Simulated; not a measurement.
# Single-point calculation, with input and output: PbO$_{4}$

PbO$_{4}$, multiplicity 5, computed with UHF-MP2, frozen core/def2-TZVP.

The geometry comes from this level: PBE-D4/def2-SVP.

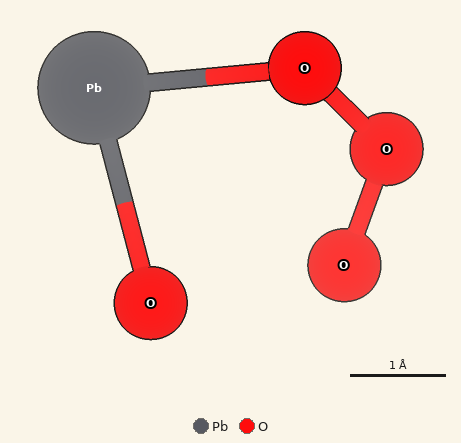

*The structure as given in the input (ball-and-stick view, seen on its broad side). Sticks mark near contacts.*

Bond lengths as drawn: O–O 1.33 to 1.36 Å and O–Pb 2.37 to 2.40 Å.

## Input file
```yaml
crystal:
  periodic: [false, false, false]
  atoms:
    - {symbol: Pb, position_ang: [-0.804416, 0.740296, 1.622092]}
    - {symbol: O, position_ang: [-1.582891, 0.459151, -0.634010]}
    - {symbol: O, position_ang: [0.684331, -0.878862, 0.741203]}
    - {symbol: O, position_ang: [0.459478, 0.161184, -1.293030]}
    - {symbol: O, position_ang: [1.243497, -0.481768, -0.436254]}
basis:
  gaussian: {orbitals: def2-TZVP, initial_orbitals: start.molden}
magnetization: {spin_polarized: true, initial_magnetization: 4}
correlation: {method: mp2}
scf: {omitted_lower_state_checks: [starts]}
output: {orbitals: {seedname: orbitals}}
```

Launch command:
```bash
dft run in.yaml --threads 4 --pin off --events-out ev --progress --plain --max-ram 4787MiB
```

## Output
```
Functional definition: HF
  name "HF"
  cite "Fock, Z. Phys. 61, 126 (1930) doi:10.1007/BF01340294"
  parent pbe
  exchange = exact_x
  correlation = 0
these checks for a lower state are left out or cut short: starts
1313 factors; integrals over basis functions are off by at most 7.9e-4 eV
mean field evaluation 1: about -13361.3475 eV, gradient 2.2e1 eV
mean field evaluation 2: about -13363.2953 eV, gradient 4.1e0 eV
mean field evaluation 4: about -13363.4763 eV, gradient 4.6e-1 eV
mean field evaluation 8: about -13363.4944 eV, gradient 1.4e-3 eV
mean field -13363.49440722 eV, -491.0993613637 hartree, gradient 8.0e-6 eV, S^2 6.050078; 0 other end points of the search recorded, 0 dependent functions left out
8 core orbitals not correlated: weight in the atoms' cores, before any rotation towards them, 1.000 or more for the frozen orbitals, at most 0.000 for the correlated occupied ones
reference -13363.49440722 eV, -491.0993613637 hartree; 21, 17 occupied and 145, 149 virtual orbitals, 1313 factors
second order -32.96957929 eV of doubles, -0.00000000 eV of singles
Total energy: -13396.46398652 eV, -492.3109710551 hartree
Checks for a lower state left out: starts
```

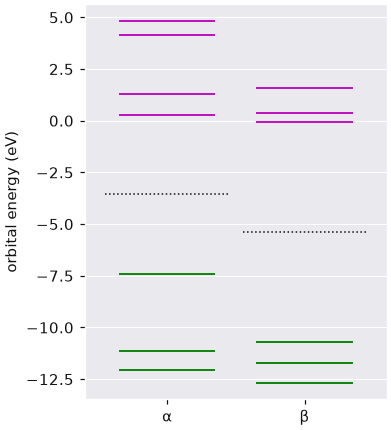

*Orbital energies near the frontier for α and β spins; the dotted line parts filled from empty levels, and levels within 0.02 eV of each other stand side by side.*

α: highest filled −7.40 eV, lowest empty 0.29 eV, 7.69 eV apart; β: highest filled −10.70 eV, lowest empty −0.05 eV, 10.65 eV apart.

## Summary

- outcome: converged
- total energy: −13396.4640 eV
- mean-field energy: −13363.4944 eV
- ⟨S²⟩: 6.050
- SCF solution under orbital rotations: stable
- HOMO (either spin): −7.40 eV
- LUMO (either spin): −0.05 eV
- hardware: 4 threads of Arm Neoverse V2, 23 GiB of memory available, shared host
- wall time: 4.2 s (CPU time 16 s)
- peak memory: 0.45 GiB
